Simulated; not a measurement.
**CHAl (singlet): one geometry, many settings at angle Al1–C2–H3 = 134.6°**

Aim: run CHAl (singlet) at one geometry under a spread of methods and options, and see what each costs and gives.

The runs use an electronic-structure code, Gaussian basis; the settings change from run to run.

13 further runs of the same task are left out: 10 that didn't finish, 3 set aside as unsound or not needed.

## (1) What is computed

The geometry derives from a PBE0/def2-TZVP stationary point (not a proven minimum). One angle is set to the value named; bond lengths are kept.

3 atoms, charge 0, spin multiplicity 1.

Atoms are counted from 1 here; the program's logs count them from 0.

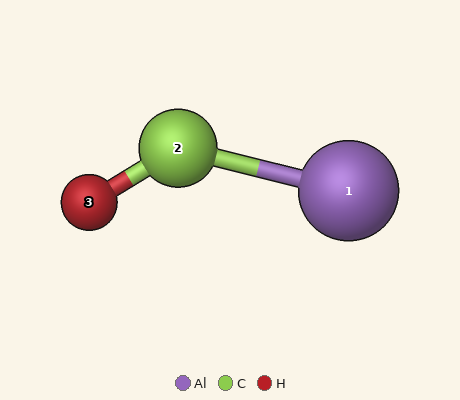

The geometry (aluminium purple, carbon green, hydrogen red); atoms are numbered from 1 in the order of the file.

## (2) MP2 on UHF/STO-3G

in.yaml reads:

```yaml
crystal:
  periodic: [false, false, false]
  atoms:
    - {symbol: Al, position_ang: [0.000000, 0.033682, 0.621048]}
    - {symbol: C, position_ang: [0.000000, -0.124908, -1.222629]}
    - {symbol: H, position_ang: [0.000000, 0.586788, -2.055880]}
basis:
  gaussian: {orbitals: STO-3G}
magnetization: {spin_polarized: true, initial_magnetization: 0}
correlation: {method: mp2, electrons: outside_noble_gas}
scf: {lower_state_search: light}
```

Launch:

```sh
$ dft run in.yaml --threads 1 --pin off --events-out ev --progress --plain --max-ram 2393MiB
```

The program printed:

```text
Functional definition: HF
  name "HF"
  cite "Fock, Z. Phys. 61, 126 (1930) doi:10.1007/BF01340294"
  parent pbe
  exchange = exact_x
  correlation = 0
169 factors; integrals over basis functions are off by at most 5.4e-5 eV
mean field evaluation 1: about -7526.1854 eV, gradient 1.8e1 eV
mean field evaluation 2: about -7526.2035 eV, gradient 1.8e1 eV
mean field evaluation 4: about -7529.8320 eV, gradient 2.8e0 eV
mean field evaluation 8: about -7530.1451 eV, gradient 5.8e-4 eV
mean field evaluation 16: about -7530.1848 eV, gradient 5.2e-1 eV
mean field evaluation 32: about -7530.5317 eV, gradient 1.8e0 eV
mean field evaluation 64: about -7532.1534 eV, gradient 1.8e-1 eV
mean field evaluation 96: about -7532.1482 eV, gradient 2.7e-1 eV
mean field evaluation 128: about -7532.1704 eV, gradient 4.7e-1 eV
mean field evaluation 160: about -7532.1499 eV, gradient 1.7e-2 eV
mean field -7532.18169069 eV, -276.8025716366 hartree, gradient 1.7e-6 eV, S^2 1.079533; 16 other end points of the search recorded, 0 dependent functions left out
6 core orbitals not correlated: weight in the atoms' cores, before any rotation towards them, 1.000 or more for the frozen orbitals, at most 0.000 for the correlated occupied ones
reference -7532.18169069 eV, -276.8025716366 hartree; 4, 4 occupied and 5, 5 virtual orbitals, 169 factors
second order -1.16250298 eV of doubles, -0.00000000 eV of singles
Total energy: -7533.34419367 eV, -276.8452928332 hartree
```

It took 0.3 s on 1 thread of Arm Neoverse V1, shared host.

From the report: ⟨S²⟩ of the determinant 1.080 (pure singlet: 0.00). The determinant is far from a pure spin state, so its energy mixes those of several spin states (harmless only where they are near-degenerate, as at dissociation).

## (3) MRCISD+Q(relaxed)(8,5)/STO-3G

Edit in.yaml of step 2 so:

```diff
@@ -8,4 +8,2 @@
   gaussian: {orbitals: STO-3G}
-magnetization: {spin_polarized: true, initial_magnetization: 0}
-correlation: {method: mp2, electrons: outside_noble_gas}
-scf: {lower_state_search: light}
+correlation: {method: fic_mrcisd_q_relaxed, electrons: all, active_space: {window: {electrons: 8, orbitals: 5}}}
```

Same command.

The program printed:

```text
Functional definition: HF
  name "HF"
  cite "Fock, Z. Phys. 61, 126 (1930) doi:10.1007/BF01340294"
  parent pbe
  exchange = exact_x
  correlation = 0
169 factors; integrals over basis functions are off by at most 5.4e-5 eV
mean field evaluation 1: about -7526.1854 eV, gradient 2.6e1 eV
mean field evaluation 2: about -7526.2035 eV, gradient 2.6e1 eV
mean field evaluation 4: about -7529.8320 eV, gradient 3.9e0 eV
mean field evaluation 8: about -7530.1451 eV, gradient 6.6e-2 eV
mean field evaluation 16: about -7530.1773 eV, gradient 3.4e-1 eV
mean field evaluation 32: about -7530.1435 eV, gradient 3.6e-6 eV
mean field evaluation 64: about -7530.1435 eV, gradient 4.6e-2 eV
mean field -7530.50896260 eV, -276.7411000131 hartree, gradient 5.6e-7 eV, S^2 0.000000; 7 other end points of the search recorded, 0 dependent functions left out; unrestricted orbitals would lower it
reference -7530.50896260 eV, -276.7411000131 hartree; 10, 10 occupied and 5, 5 virtual orbitals, 169 factors
state -7531.20814428 eV, -276.7667944661 hartree
contracted CI cycle   1: correlation 0.00000000 eV, 0.0000000000 hartree, residual 9.76e0 eV
contracted CI cycle   2: correlation -1.67935143 eV, -0.0617150267 hartree, residual 3.78e0 eV
contracted CI cycle   3: correlation -1.90100668 eV, -0.0698607071 hartree, residual 1.26e0 eV
contracted CI cycle   4: correlation -1.94897006 eV, -0.0716233288 hartree, residual 8.59e-1 eV
contracted CI cycle   5: correlation -1.97942950 eV, -0.0727426925 hartree, residual 6.79e-1 eV
contracted CI cycle   6: correlation -1.99817633 eV, -0.0734316259 hartree, residual 5.47e-1 eV
contracted CI cycle   7: correlation -2.00840872 eV, -0.0738076589 hartree, residual 3.64e-1 eV
contracted CI cycle   8: correlation -2.01153717 eV, -0.0739226275 hartree, residual 1.76e-1 eV
contracted CI cycle   9: correlation -2.01231495 eV, -0.0739512105 hartree, residual 8.54e-2 eV
contracted CI cycle  10: correlation -2.01248805 eV, -0.0739575718 hartree, residual 3.76e-2 eV
contracted CI cycle  11: correlation -2.01252913 eV, -0.0739590813 hartree, residual 2.04e-2 eV
contracted CI cycle  12: correlation -2.01254194 eV, -0.0739595521 hartree, residual 1.15e-2 eV
contracted CI cycle  13: correlation -2.01254443 eV, -0.0739596435 hartree, residual 4.45e-3 eV
contracted CI cycle  14: correlation -2.01254490 eV, -0.0739596608 hartree, residual 2.19e-3 eV
state -7531.20814428 eV, -276.7667944661 hartree; corrected -7533.46961343 eV, -276.8499019243 hartree
state -7530.86869400 eV, -276.7543198984 hartree
contracted CI cycle   1: correlation -0.00000000 eV, -0.0000000000 hartree, residual 9.91e0 eV
contracted CI cycle   2: correlation -1.64800706 eV, -0.0605631425 hartree, residual 3.86e0 eV
contracted CI cycle   3: correlation -1.86370094 eV, -0.0684897463 hartree, residual 1.18e0 eV
contracted CI cycle   4: correlation -1.90434765 eV, -0.0699834852 hartree, residual 9.05e-1 eV
contracted CI cycle   5: correlation -1.92870664 eV, -0.0708786618 hartree, residual 7.00e-1 eV
contracted CI cycle   6: correlation -1.94994755 eV, -0.0716592508 hartree, residual 6.34e-1 eV
contracted CI cycle   7: correlation -1.96635787 eV, -0.0722623190 hartree, residual 5.44e-1 eV
contracted CI cycle   8: correlation -1.97643728 eV, -0.0726327303 hartree, residual 4.10e-1 eV
contracted CI cycle   9: correlation -1.98457804 eV, -0.0729318977 hartree, residual 3.94e-1 eV
contracted CI cycle  10: correlation -1.99033719 eV, -0.0731435428 hartree, residual 2.98e-1 eV
contracted CI cycle  11: correlation -1.99327511 eV, -0.0732515092 hartree, residual 2.07e-1 eV
contracted CI cycle  12: correlation -1.99504282 eV, -0.0733164714 hartree, residual 1.94e-1 eV
contracted CI cycle  13: correlation -1.99633684 eV, -0.0733640256 hartree, residual 1.47e-1 eV
contracted CI cycle  14: correlation -1.99690772 eV, -0.0733850052 hartree, residual 8.48e-2 eV
contracted CI cycle  15: correlation -1.99705254 eV, -0.0733903274 hartree, residual 4.08e-2 eV
contracted CI cycle  16: correlation -1.99708134 eV, -0.0733913857 hartree, residual 1.65e-2 eV
contracted CI cycle  17: correlation -1.99708710 eV, -0.0733915973 hartree, residual 7.46e-3 eV
contracted CI cycle  18: correlation -1.99708874 eV, -0.0733916575 hartree, residual 4.62e-3 eV
contracted CI cycle  19: correlation -1.99708924 eV, -0.0733916761 hartree, residual 2.31e-3 eV
contracted CI cycle  20: correlation -1.99708936 eV, -0.0733916805 hartree, residual 1.27e-3 eV
contracted CI cycle  21: correlation -1.99708941 eV, -0.0733916821 hartree, residual 8.84e-4 eV
contracted CI cycle  22: correlation -1.99708943 eV, -0.0733916829 hartree, residual 6.88e-4 eV
contracted CI cycle  23: correlation -1.99708945 eV, -0.0733916835 hartree, residual 5.54e-4 eV
contracted CI cycle  24: correlation -1.99708945 eV, -0.0733916838 hartree, residual 4.44e-4 eV
contracted CI cycle  25: correlation -1.99708946 eV, -0.0733916841 hartree, residual 4.68e-4 eV
contracted CI cycle  26: correlation -1.99708947 eV, -0.0733916843 hartree, residual 2.75e-4 eV
contracted CI cycle  27: correlation -1.99708947 eV, -0.0733916843 hartree, residual 1.53e-4 eV
contracted CI cycle  28: correlation -1.99708947 eV, -0.0733916844 hartree, residual 7.66e-5 eV
state -7530.86869400 eV, -276.7543198984 hartree; corrected -7533.16937271 eV, -276.8388682813 hartree
state -7531.20814428 eV, -276.7667944661 hartree; corrected -7533.46961343 eV, -276.8499019243 hartree
state -7530.96005864 eV, -276.7576774870 hartree
contracted CI cycle   1: correlation 0.00000000 eV, 0.0000000000 hartree, residual 9.17e0 eV
contracted CI cycle   2: correlation -1.53131990 eV, -0.0562749685 hartree, residual 4.05e0 eV
contracted CI cycle   3: correlation -1.78436303 eV, -0.0655741319 hartree, residual 1.30e0 eV
contracted CI cycle   4: correlation -1.82419370 eV, -0.0670378821 hartree, residual 7.37e-1 eV
contracted CI cycle   5: correlation -1.84740648 eV, -0.0678909358 hartree, residual 6.17e-1 eV
contracted CI cycle   6: correlation -1.86616021 eV, -0.0685801228 hartree, residual 6.39e-1 eV
contracted CI cycle   7: correlation -1.88341106 eV, -0.0692140800 hartree, residual 5.24e-1 eV
contracted CI cycle   8: correlation -1.89392455 eV, -0.0696004435 hartree, residual 4.61e-1 eV
contracted CI cycle   9: correlation -1.90299565 eV, -0.0699338003 hartree, residual 3.85e-1 eV
contracted CI cycle  10: correlation -1.90881332 eV, -0.0701475957 hartree, residual 3.21e-1 eV
contracted CI cycle  11: correlation -1.91246761 eV, -0.0702818884 hartree, residual 2.37e-1 eV
contracted CI cycle  12: correlation -1.91523234 eV, -0.0703834903 hartree, residual 2.56e-1 eV
contracted CI cycle  13: correlation -1.91683998 eV, -0.0704425699 hartree, residual 1.39e-1 eV
contracted CI cycle  14: correlation -1.91726550 eV, -0.0704582076 hartree, residual 6.67e-2 eV
contracted CI cycle  15: correlation -1.91736187 eV, -0.0704617492 hartree, residual 2.94e-2 eV
contracted CI cycle  16: correlation -1.91737806 eV, -0.0704623440 hartree, residual 1.36e-2 eV
contracted CI cycle  17: correlation -1.91738183 eV, -0.0704624825 hartree, residual 6.89e-3 eV
contracted CI cycle  18: correlation -1.91738275 eV, -0.0704625165 hartree, residual 3.40e-3 eV
contracted CI cycle  19: correlation -1.91738298 eV, -0.0704625247 hartree, residual 1.90e-3 eV
contracted CI cycle  20: correlation -1.91738306 eV, -0.0704625278 hartree, residual 1.35e-3 eV
contracted CI cycle  21: correlation -1.91738312 eV, -0.0704625299 hartree, residual 1.30e-3 eV
contracted CI cycle  22: correlation -1.91738317 eV, -0.0704625318 hartree, residual 1.27e-3 eV
contracted CI cycle  23: correlation -1.91738321 eV, -0.0704625332 hartree, residual 9.00e-4 eV
contracted CI cycle  24: correlation -1.91738322 eV, -0.0704625338 hartree, residual 4.97e-4 eV
contracted CI cycle  25: correlation -1.91738323 eV, -0.0704625341 hartree, residual 3.72e-4 eV
contracted CI cycle  26: correlation -1.91738323 eV, -0.0704625342 hartree, residual 2.41e-4 eV
contracted CI cycle  27: correlation -1.91738324 eV, -0.0704625343 hartree, residual 1.25e-4 eV
state -7530.96005864 eV, -276.7576774870 hartree; corrected -7533.23878081 eV, -276.8414189821 hartree
state -7531.20814428 eV, -276.7667944661 hartree; corrected -7533.46961343 eV, -276.8499019243 hartree
1 active orbitals were swapped for others, from the solution at -7530.86868331 eV, -276.7543195056 hartree to that at -7530.96005685 eV, -276.7576774211 hartree; typed "places" are swapped only where nearly empty or full, and so, without "given_window_search", are "orbital_numbers", "shells" and a window whose orbitals a file names under [Active]
the orbitals are reached from a further start. From the first start the search ends at -7530.96005685 eV, -276.7576774211 hartree
Total energy: -7533.46961343 eV, -276.8499019243 hartree
```

Wall time 1.5 s (1 thread of Arm Neoverse V1, shared host).

From the report: 17 determinants; active occupations 2.00, 2.00, 2.00, 1.41, 0.59.

## (4) CCSDT(Q)/B/STO-3G

Edit in.yaml of step 3 so:

```diff
@@ -8,2 +8,5 @@
   gaussian: {orbitals: STO-3G}
-correlation: {method: fic_mrcisd_q_relaxed, electrons: all, active_space: {window: {electrons: 8, orbitals: 5}}}
+magnetization: {spin_polarized: false}
+hamiltonian: {xc: {name: PBE0}}
+correlation: {method: ccsdt_q_b, electrons: valence}
+scf: {lower_state_search: full}
```

The command is unchanged.

The program printed (excerpt; [...] marks lines left out):

```text
Functional definition: PBE0
  name "PBE0"
  cite "Adamo & Barone, J. Chem. Phys. 110, 6158 (1999) doi:10.1063/1.478522"
  cite "Perdew, Burke & Ernzerhof, Phys. Rev. Lett. 77, 3865 (1996) doi:10.1103/PhysRevLett.77.3865"
  parent pbe
[...]
241 factors; integrals over basis functions are off by at most 3.2e-8 eV
[...]
mean field -7545.58645479 eV, -277.2951876312 hartree, gradient 8.1e-6 eV, S^2 0.000000; 5 other end points of the search recorded, 0 dependent functions left out; unrestricted orbitals would lower it
unrestricted determinant -7532.18175013 eV, -276.8025738210 hartree, S^2 1.0795
6 core orbitals not correlated: weight in the atoms' cores, before any rotation towards them, 0.999 or more for the frozen orbitals, at most 0.000 for the correlated occupied ones
reference -7529.52238387 eV, -276.7048439136 hartree; 4, 4 occupied and 5, 5 virtual orbitals, 241 factors
second order -2.71127798 eV of doubles, -0.24549213 eV of singles
cycle   1  -2.86449869 eV  change    9.9e-2 eV  update   1.4e-1
[...]
cycle  28  -3.84079361 eV  change    5.1e-7 eV  update   1.9e-7
perturbative correction -0.03581711 eV, -0.0013162544 hartree
Total energy: -7533.39899459 eV, -276.8473067299 hartree
```

It took 1.2 s on 1 thread of Arm Neoverse V1, shared host.

From the report: correlation -3.8766 eV; T1 0.038; largest double amplitude 0.33. The orbitals are Kohn-Sham ones, so correlation energy and T1 don't compare with those on Hartree-Fock orbitals.

## (5) BCCD on UHF/6-31G

in.yaml reads:

```yaml
crystal:
  periodic: [false, false, false]
  atoms:
    - {symbol: Al, position_ang: [0.000000, 0.033682, 0.621048]}
    - {symbol: C, position_ang: [0.000000, -0.124908, -1.222629]}
    - {symbol: H, position_ang: [0.000000, 0.586788, -2.055880]}
basis:
  gaussian: {orbitals: 6-31G}
magnetization: {spin_polarized: true, initial_magnetization: 0}
correlation: {method: bccd, electrons: outside_noble_gas}
scf: {omitted_lower_state_checks: [cluster_reference]}
output: {forces: true}
```

The command is unchanged.

The program printed (excerpt; [...] marks lines left out):

```text
Functional definition: HF
  name "HF"
  cite "Fock, Z. Phys. 61, 126 (1930) doi:10.1007/BF01340294"
  parent pbe
[...]
297 factors; integrals over basis functions are off by at most 2.7e-4 eV
[...]
mean field -7624.39076480 eV, -280.1911926088 hartree, gradient 6.7e-8 eV, S^2 1.174930; 23 other end points of the search recorded, 0 dependent functions left out
6 core orbitals not correlated: weight in the atoms' cores, before any rotation towards them, 1.000 or more for the frozen orbitals, at most 0.000 for the correlated occupied ones
reference -7624.39076480 eV, -280.1911926088 hartree; 4, 4 occupied and 14, 14 virtual orbitals, 297 factors
second order -2.08249040 eV of doubles, -0.00000000 eV of singles
cycle   1  -2.52814985 eV  change   -4.5e-1 eV  update   8.3e-2
[...]
cycle   8  -3.15663217 eV  change   -2.4e-8 eV  update   1.3e-8
WARN: the results are in doubt because among natural orbitals full CI differs from the method by +0.641 eV
[...]
Total energy: -7627.54739698 eV, -280.3071967016 hartree
Atom 0 at     0.000000     0.033682     0.621048 Å, force     0.000000    -0.008010     2.737017 eV/Å
Atom 1 at     0.000000    -0.124908    -1.222629 Å, force    -0.000000     0.091723    -2.204378 eV/Å
Atom 2 at     0.000000     0.586788    -2.055880 Å, force     0.000000    -0.083713    -0.532639 eV/Å
Dipole moment:    -0.000000     0.068639    -0.120128 e Å
In doubt: among natural orbitals full CI differs from the method by +0.641 eV
Checks for a lower state left out: cluster_reference
```

Run time: 1.9 s. Hardware: 1 thread of Arm Neoverse V1, shared host.

From the report: ⟨S²⟩ of the determinant 1.175 (pure singlet: 0.00); correlation -3.1566 eV; largest double amplitude 0.19. The determinant is far from a pure spin state, so its energy mixes those of several spin states (harmless only where they are near-degenerate, as at dissociation). The program marks this result as in doubt; its last lines say why.

## (6) CASCI(4,3)/6-31G*

in.yaml reads:

```yaml
crystal:
  periodic: [false, false, false]
  atoms:
    - {symbol: Al, position_ang: [0.000000, 0.033682, 0.621048]}
    - {symbol: C, position_ang: [0.000000, -0.124908, -1.222629]}
    - {symbol: H, position_ang: [0.000000, 0.586788, -2.055880]}
basis:
  gaussian: {orbitals: "6-31G*", fitting: {mean_field: def2-universal-jkfit}}
correlation: {active_space: {window: {electrons: 4, orbitals: 3}, fixed_orbitals: true, states: [{multiplicity: 1, weights: [1, 1, 0.5, 1]}]}}
```

Launched as before.

The program printed (excerpt; [...] marks lines left out):

```text
Functional definition: HF
  name "HF"
  cite "Fock, Z. Phys. 61, 126 (1930) doi:10.1007/BF01340294"
  parent pbe
[...]
221 factors; integrals over basis functions are off by at most 8.8e-2 eV
[...]
mean field -7623.69508029 eV, -280.1656266745 hartree, gradient 1.2e-6 eV, S^2 0.000000; 9 other end points of the search recorded, 0 dependent functions left out
reference -7623.69508029 eV, -280.1656266745 hartree; 10, 10 occupied and 26, 26 virtual orbitals, 221 factors
state -7623.76496976 eV, -280.1681950652 hartree
state -7622.74007691 eV, -280.1305309478 hartree
state -7622.31751939 eV, -280.1150022451 hartree
state -7621.01003049 eV, -280.0669529142 hartree
Total energy: -7622.47823910 eV, -280.1209085856 hartree
```

Run time: 0.36 s. Hardware: 1 thread of Arm Neoverse V1, shared host.

From the report: 5 determinants; active occupations (of the averaged states) 1.64, 1.50, 0.86.

## (7) BCCD(T) on RHF/def2-SVP

in.yaml reads:

```yaml
crystal:
  periodic: [false, false, false]
  atoms:
    - {symbol: Al, position_ang: [0.000000, 0.033682, 0.621048]}
    - {symbol: C, position_ang: [0.000000, -0.124908, -1.222629]}
    - {symbol: H, position_ang: [0.000000, 0.586788, -2.055880]}
basis:
  gaussian: {orbitals: def2-SVP}
magnetization: {spin_polarized: false}
correlation: {method: bccd_t, electrons: all}
output: {forces: true}
```

Launched as before.

The program printed (excerpt; [...] marks lines left out):

```text
Functional definition: HF
  name "HF"
  cite "Fock, Z. Phys. 61, 126 (1930) doi:10.1007/BF01340294"
  parent pbe
[...]
357 factors; integrals over basis functions are off by at most 7.8e-4 eV
[...]
mean field -7621.13969930 eV, -280.0717181551 hartree, gradient 1.2e-6 eV, S^2 0.000000; 10 other end points of the search recorded, 0 dependent functions left out; unrestricted orbitals would lower it
determinant -7621.13969930 eV, -280.0717181551 hartree, with singles and doubles -7626.23479734 eV, -280.2589595548 hartree
determinant -7621.00339812 eV, -280.0667091792 hartree, with singles and doubles -7626.60707008 eV, -280.2726403253 hartree
determinant -7621.13969930 eV, -280.0717181551 hartree, with singles and doubles -7626.25588684 eV, -280.2597345796 hartree
determinant -7621.00339812 eV, -280.0667091792 hartree, with singles and doubles -7626.63723231 eV, -280.2737487671 hartree
[...]
unrestricted determinant -7622.57910837 eV, -280.1246154631 hartree, S^2 1.2013
reference -7621.00339812 eV, -280.0667091792 hartree; 10, 10 occupied and 27, 27 virtual orbitals, 357 factors
second order -4.45456383 eV of doubles, -0.00000000 eV of singles
cycle   1  -5.51858259 eV  change    1.2e-1 eV  update   9.4e-2
[...]
cycle  18  -5.52147086 eV  change   -1.5e-6 eV  update   1.8e-6
perturbative correction -0.45985313 eV, -0.0168992907 hartree
WARN: the results are in doubt because among natural orbitals full CI differs from the method by -0.101 eV
[...]
Total energy: -7626.98472211 eV, -280.2865187814 hartree
Atom 0 at     0.000000     0.033682     0.621048 Å, force    -0.000000     0.084065    -0.075756 eV/Å
Atom 1 at     0.000000    -0.124908    -1.222629 Å, force    -0.000000    -0.392007     0.201637 eV/Å
Atom 2 at     0.000000     0.586788    -2.055880 Å, force     0.000000     0.307942    -0.125882 eV/Å
Dipole moment:     0.000000    -0.038529     0.257428 e Å
In doubt: among natural orbitals full CI differs from the method by -0.101 eV
```

It took 4.6 s on 1 thread of Arm Neoverse V1, shared host.

From the report: correlation -5.9813 eV; largest double amplitude 0.17. The program marks this result as in doubt; its last lines say why.

(Part 1 of 2 ends here.)
